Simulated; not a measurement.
# Charge state −1 of Li_i (7-fold void) in Li3VO4 (Pmn2_1), part 2 of 2

Aim: the structure, spin and electronic states of Li_i (7-fold void) in Li3VO4 (Pmn2_1) with charge −1. The model is a cell of 64 host atoms with 1 Li put in.

Plane-wave PAW DFT, PBEsol; relaxation and single points of a defect supercell at fixed charge in a uniform background.

So far: Set-up; Geometry, PBEsol.

### Step 3. Levels and charges at this geometry

Level of this step: plane-wave PAW DFT, PBEsol; single point of a charged defect supercell on the structure relaxed with PBEsol.

Defect states can disperse in a cell of this size, so the energy is taken again at a 2×2×2 shifted mesh, on the relaxed structure. This run also reports how far each state near the gap is spread, and the spin density at the nuclei.

The sampling is now a 2×2×2 shifted mesh.

qm1_M2.point/input.yaml

```yaml
crystal:
  checkpoint: "../qm1_M2.relax.run"
  host: checkpoint
total_charge: -1
basis:
  ecutwfc: 420
  xc_grid: 2
hamiltonian:
  xc: pbesol
kpoints:
  mp_grid: { grid: [2, 2, 2], shift: [0.5, 0.5, 0.5] }
magnetization:
  spin_polarized: true
  initial_magnetization: 2
  spin_locking: { lock_magnetization: hard }
scf:
  occupations: { method: fermi_dirac, width: 0.01 }
  max_iter: 80
output:
  forces: true
  eigenvalues: true
  charged_corrections:
    epsilon: [3.25, 3.13, 3.33]
    static_epsilon: [6.65, 6.29, 7.7]
    defect_position: [0.655866, 0.388351, 0.267515]
  eigenstates: { localisation: true }
  populations: true
  efg: {}
  band_densities: [{ bands: [v1, v1] }, { bands: [c1, c1] }]
  write_density: true
  write_potential: true
  volumetric_format: npy
checkpoint:
  read: "../qm1_M2.relax.run"
  write: "../qm1_M2.point.run"
  compress: false
  write_wavefunctions: false
  write_every: 100000
```

Started as:

```console
dft run input.yaml --threads 4 --pin off --max-ram 7536MiB --backend cpu --events-out ev --progress --plain --runs-dir out
```

Numbers of over 12 decimals in the logs are rounded to 6 here.

The log of the run:

```text
[...]
crystal.checkpoint: the structure is that of <dir>, a `relax` run, at its step 7: its result, under pbesol at a charge of -1 e; 65 atoms read, 0 with a starting moment; crystal.structure_sha256 for this input is
[...]
Crystal: 65 atoms, lattice volume = 670.475 Å³
Basis set: ecut = 420 eV, 13091 PW (Γ), exchange–correlation on 144×144×144 points (8 copies of the dense FFT grid, shifted against one another)
Bands: 252, of which v1, the nominal top of the filled ones, is band 186 counted from 1 (185 counted from 0)
Symmetry: 1 space group operations
[...]
k-points: 4 of 8 (time reversal used)
[...]
Stability of the state it starts from, as read at its close in the collinear treatment: not read negative (Ritz values of 1 − χ₀K, real part plus size of imaginary part, from 0.35 to 0.37, by its mixing steps under no symmetry); [...]
Starting moments: Σ|m| = 2 μB on 65 of 65 sites; this step starts from the density that it was given
[...]
iter 1 solved again at ethr=1.55e-5 eV; its pass at ethr=3.10e-3 eV (dr2=5.78e-2 eV) is discarded
SCF iter   1: F=—  HF=-46168.622818 eV  |F-HF|=—  |Δ(HF+E_count)|=         —  Δρ=2.28e-3 (↑2.28e-3 ↓1.08e-4)  dr2=5.65e-2  dr2_m=7.99e-3  M=2.000 μB ∫|m|=2.222 μB  β_m=0.30  ethr=1.55e-5  ⟨swp⟩=4.5  Hψ=11081  notcnv=0
[...]
spin=Collinear: Kerker preconditioning applied to the charge; magnetization (m = ρ↑ − ρ↓) channel mixes plain (no charge-response kernel on spin).
SCF iter   2: F=—  HF=-46168.635145 eV  |F-HF|=—  |Δ(HF+E_count)|=   1.23e-2  Δρ=7.72e-3 (↑7.72e-3 ↓5.68e-4)  dr2=7.94e-1  dr2_m=8.26e-2  M=2.000 μB ∫|m|=2.275 μB  β_m=0.11  ethr=1.52e-5  ⟨swp⟩=2.9  Hψ=2818  notcnv=0  recentre
[...]
SCF iter  36: F=-46168.622051 eV  HF=-46168.622051 eV  |F-HF|=7.17e-9  |Δ(HF+E_count)|=  7.28e-11  Δρ=7.56e-7 (↑7.56e-7 ↓2.15e-7)  dr2=9.56e-9  dr2_m=9.00e-10  M=2.000 μB ∫|m|=2.222 μB  ethr=6.73e-12  ⟨swp⟩=5.0  Hψ=7318  notcnv=0
SCF 1 converged in 36 iterations: F = -46168.622051 eV  dr2 = 9.56e-9
[...]
SCF converged after 36 iterations
[...]
Magnetization: 2.0000 μB (187.0000 up, 185.0000 down)
Absolute magnetization: 2.2319 μB (∫|ρ↑−ρ↓|, with the PAW one-centre terms)
[...]
Per-site moments (μB) at R_I (Å): [(0.000780353, 0.791037), (0.000501862, 0.799364), (0.000455014, 0.790530), [... 62 left out ...]
Free energy (F): -46168.622051 eV
[...]
Internal energy: -46168.604819 eV  (E = F + TS)
E sigma→0 (E₀):  -46168.613435 eV
Entropy (-TS):   -0.017233 eV (-0.265 meV/atom)
Fermi energy:    7.258470 (↑ 7.258470, ↓ 5.334547) eV
[...]
--- Forces (eV/Å), atoms counted from 1 ---
  atom   1  Li     0.00603162     0.00064102    -0.00169668
  atom   2  Li    -0.00055231     0.00121616    -0.00247013
  [... 1 atom left out ...]
  atom   4  Li    -0.00023291     0.00254921    -0.00093658
  [... 4 atoms left out ...]
  atom   9  Li     0.00826227    -0.00036695    -0.00585869
  [... 5 atoms left out ...]
  atom  15  Li     0.00243272     0.00722525     0.00027364
  [... 7 atoms left out ...]
  atom  23  Li     0.00082580    -0.00462512     0.00059022
  [... 4 atoms left out ...]
  atom  28  V     -0.01398992    -0.00784247    -0.11620917
  [... 8 atoms left out ...]
  atom  37  O      0.00074926    -0.02006895     0.04338467
  [... 9 atoms left out ...]
  atom  47  O      0.01751937    -0.00280054     0.01828117
  [... 3 atoms left out ...]
  atom  51  O     -0.01752922    -0.00674478     0.02008192
  [... 8 atoms left out ...]
  atom  60  O     -0.00232431    -0.00731323     0.00059732
  [... 4 atoms left out ...]
  atom  65  Li     0.00130096     0.00274568    -0.01226450
  max |Σ_I F_I| component: 6.98e-6 eV/Å
--- PAW observables at the nuclei: V_zz in 10²¹ V/m², potentials from the cell's mean, atoms counted from 1 ---
  [... 6 lines on atoms farther from the defect left out ...]
  atom   4  Li V_zz =    +0.126258   η = 0.6593   by run symmetry: allowed
            electrostatic potential = -167.707011 V   contact ρ = 93.121603 e/Å³   contact ρ_s (e/Å³): all electrons +0.006815, valence +0.006791
  [... 8 lines on atoms farther from the defect left out ...]
  atom   9  Li V_zz =    -0.060845   η = 0.3965   by run symmetry: allowed
[...]
atom  15  Li V_zz =    +0.126462   η = 0.7197   by run symmetry: allowed
[...]
atom  23  Li V_zz =    -0.164907   η = 0.5547   by run symmetry: allowed
[...]
atom  28  V  V_zz =    -4.205242   η = 0.3638   by run symmetry: allowed
[...]
atom  37  O  V_zz =    +2.205570   η = 0.6128   by run symmetry: allowed
[...]
atom  47  O  V_zz =    +1.864913   η = 0.1572   by run symmetry: allowed
[...]
atom  51  O  V_zz =    +1.855893   η = 0.1773   by run symmetry: allowed
[...]
atom  60  O  V_zz =    +1.894929   η = 0.2268   by run symmetry: allowed
[...]
atom  65  Li V_zz =    +0.217544   η = 0.3160   by run symmetry: allowed
[...]
F Makov-Payne    = n/a  (the rows are of the electrons' constant alone; dft place-levels tells what screens the charge)
[...]
--- Band table (eV; the first three rows and the last of 8) ---
[...]
[... further k-points left out ...]
--- Löwdin populations: 65 sites ---
  site symbol       q [e]    m [muB]
     0     Li      2.2677     0.0020
     1     Li      2.2670     0.0011
  [... 1 atom left out ...]
     3     Li      2.2637     0.0020
  [... 4 atoms left out ...]
     8     Li      2.2667     0.0026
  [... 5 atoms left out ...]
    14     Li      2.2632     0.0016
  [... 7 atoms left out ...]
    22     Li      2.2665     0.0005
  [... 4 atoms left out ...]
    27      V     11.7376     0.4512
  [... 8 atoms left out ...]
    36      O      6.9135     0.0048
  [... 9 atoms left out ...]
    46      O      6.9154    -0.0006
  [... 3 atoms left out ...]
    50      O      6.9154    -0.0006
  [... 8 atoms left out ...]
    59      O      6.8956     0.0016
  [... 4 atoms left out ...]
    64     Li      2.2722     0.0013
  spilling = 0.006539 (of n_electrons = 372.000000)
--- Band densities, each state counted as filled ---
  window                                       electrons  max residual (eV)  cut levels
  bands: [v1, v1]                    1.000000 + 1.000000             1.8e-5           0
  bands: [c1, c1]                    1.000000 + 1.000000             2.5e-5           0
```

The job ended after 4.4 min (4 threads of Arm Neoverse V1, shared host; peak memory 3.7 GiB).

Under PBEsol at a 2×2×2 shifted mesh the largest force component on this structure is 0.12 eV/Å, so it isn't at rest in these settings.

States next to the filling edge at the first k-point, on the run's own zero (eigenstates.tsv). The participation number counts the atoms that a state is spread over, of 65; bands count from 0.

```tsv
spin	band	energy (eV)	occupation	participation	largest share on	share
down	179	3.112	1.00	24.6	O39	0.09
down	180	3.120	1.00	23.9	O48	0.08
down	181	3.136	1.00	24.0	O34	0.07
down	182	3.159	1.00	21.4	O52	0.09
down	183	3.171	1.00	22.1	O36	0.09
down	184	3.212	1.00	12.8	O43	0.15
down	185	7.443	0.00	5.4	V27	0.38
down	186	7.461	0.00	7.9	V30	0.24
down	187	7.477	0.00	4.9	V25	0.41
down	188	7.512	0.00	6.7	V25	0.31
down	189	7.514	0.00	4.9	V29	0.36
up	181	3.130	1.00	24.5	O34	0.06
up	182	3.152	1.00	20.4	O52	0.09
up	183	3.160	1.00	22.0	O43	0.10
up	184	3.201	1.00	13.9	O37	0.14
up	185	7.233	0.93	11.8	V26	0.16
up	186	7.246	0.78	8.5	V28	0.28
up	187	7.285	0.07	10.8	V27	0.16
up	188	7.295	0.03	11.5	V26	0.16
up	189	7.325	0.00	13.6	V32	0.14
up	190	7.344	0.00	10.2	V27	0.19
up	191	7.354	0.00	10.7	V25	0.23
```

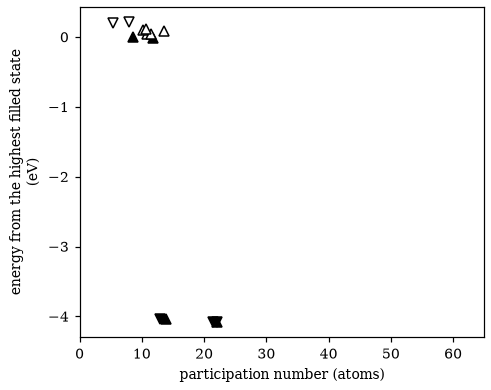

States next to the filling edge at the first k-point: energy against spread. Filled marks are occupied, open marks empty; triangles up and down are the spins.

Valence electrons by atom (Löwdin), nearest atoms first, with the excess over far atoms of the same element, which can also hold differences between inequivalent host sites (the log counts sites from 0):

```tsv
atom	distance from the centre (Å)	electrons	excess
Li65	0.18	2.272	0.005
O37	1.88	6.913	0.075
O51	1.96	6.915	0.077
O47	1.96	6.915	0.077
O60	2.28	6.896	0.057
Li15	2.29	2.263	-0.004
Li4	2.29	2.264	-0.003
V28	2.35	11.738	0.036
```

The largest moments in the atoms' spheres: V28 0.34, V31 0.23, V32 0.23, V26 0.20, V29 0.11, V30 0.10 μB.

Contact couplings A = (2/3) μ0 ge μB gN μN ρs / (2S h), for each element's most abundant magnetic isotope:

```tsv
atom	isotope	distance from the centre (Å)	contact spin density (e/Å³)	A (MHz)
V28	51V	2.35	-0.327	-28.6
V31	51V	3.72	-0.250	-21.8
V32	51V	3.73	-0.248	-21.6
V26	51V	3.56	-0.213	-18.6
V29	51V	5.06	-0.112	-9.8
V30	51V	5.06	-0.109	-9.5
V27	51V	5.19	-0.107	-9.4
V25	51V	4.31	-0.103	-9.0
Li24	7Li	5.29	0.0126	1.6
Li17	7Li	4.79	0.00998	1.3
```

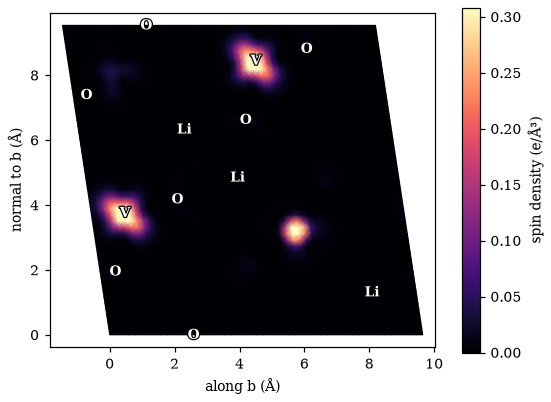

Spin density in the bc plane at fractional x = 0.656, through the centre, with atoms of Li and V and O within 0.45 Å of it.

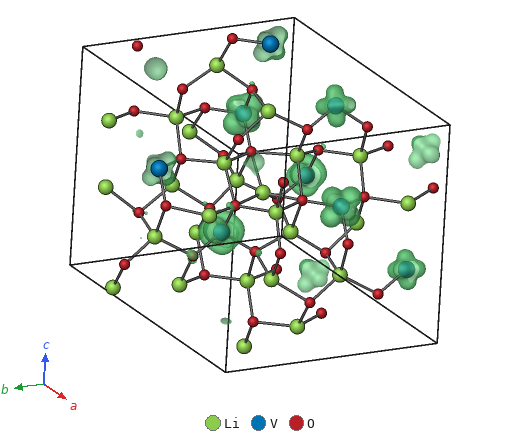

Surface of spin density = 0.023 e/Å³, which holds about 70 % of the integral of its size. Bonds to atoms that aren't drawn are left out.

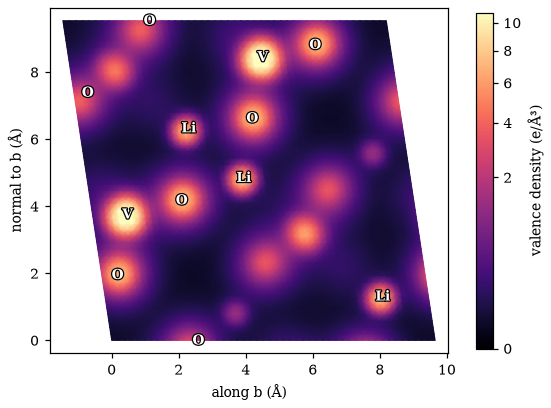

Valence density in the bc plane at fractional x = 0.656, through the centre, with atoms of Li and V and O within 0.45 Å of it. It is the smooth field of the valence electrons, not physical close to the nuclei. The colour scale is stretched toward low values.

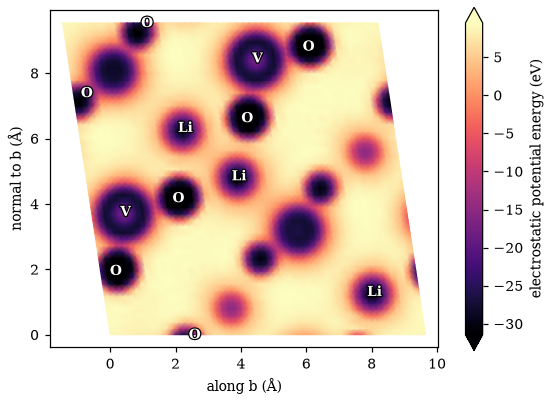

Electrostatic potential energy in the bc plane at fractional x = 0.656, through the centre, with atoms of Li and V and O within 0.45 Å of it. With pseudopotentials it is smooth inside the atoms' cores, unlike the true potential.

From the caveats of place-levels on the PBEsol run of this state at a 2×2×2 shifted mesh, each cut to its opening words:

- charge −1 (2 μB): it parts from the run at its places by a charge that spreads by about 4 Å along one vector (1.4 Å or more is wide), by its potential at epsilon [3.25, 3.13, [...]
- charge −1 (2 μB): a band-filling correction moves a carrier to the host's band edge, which changes its energy by -0.138 eV
- charge −1 (2 μB): 3 of its atoms bear a moment where their sites in the host bear none, a quarter or more of an element's: the host was run without spin, so run it with spin
- charge −1 (2 μB): its displacements don't fall off away from the defect: farther atoms stand 0.061 Å off the host's places

### Step 4. Summary of results

```
charge                                                                 : −1
total moment                                                           : 2.00 μB, locked in the input
energy gained in the first finished relaxation of this state as set up : 2.83 eV, from the start as set up
largest displacement from the places given at the start                : 0.30 Å
neighbours of Li65                                                     : O 1.88, O 1.88, O 2.03, O 2.20, Li 2.22, Li 2.27, Li 2.27 Å
states at the filling edge                                             : filled in part
largest moment in an atom's sphere                                     : 0.34 μB on V28
```

What this shows: At charge −1 the cell relaxes by 2.83 eV from its start (a figure that depends in part on that start) in its first finished relaxation; after the last one (PBEsol) atoms stand up to 0.30 Å from the places given at the start. place-levels (PBEsol) holds charge −1 at 2 μB (lowest) and 0 μB (0.13 eV over the lowest), and puts (0/−1) at 4.06 eV (with band filling) above the valence top, with a gap of 4.05 eV. The energy fell by 2.828 eV from the randomly displaced start; against the sites as typed, Li23 ends farthest off, by 0.30 Å, once the mean shift is taken out. Against a neutral run at the same places, place-levels reads the difference in charge as wide (3.95 Å where it is widest against the cell, wide from 1.42 Å); the carrier so read can be that of either run. Under PBEsol at a 2×2×2 shifted mesh, some levels at the filling edge are filled in part, under a smearing of 0.01 eV. Under PBEsol at a 2×2×2 shifted mesh, the place-levels run that reads this state adds a band-filling term of -0.14 eV, which it does where it finds carriers beyond a band edge of the host. What this leaves open: PBEsol makes the gap too small and tends to spread out bound carriers; force components of up to 0.12 eV/Å remain in a run at the final settings.

[Logs are printed without paths, hosts, clocks, repeated set-up lines and the standing remarks that a program may print on its own settings, such as how far it seeks lower states.]

[Hosts, paths, dates, database ids (printed as entryN), source tags and the programs' standing remarks are cut or masked in the printed files.]

[A defect's name tells the site on which it was built; relaxed atoms can leave that site.]

[For some hosts the program warned that the k-mesh of the response run may be too coarse for force constants and the static dielectric constant; such warnings are not shown here.]
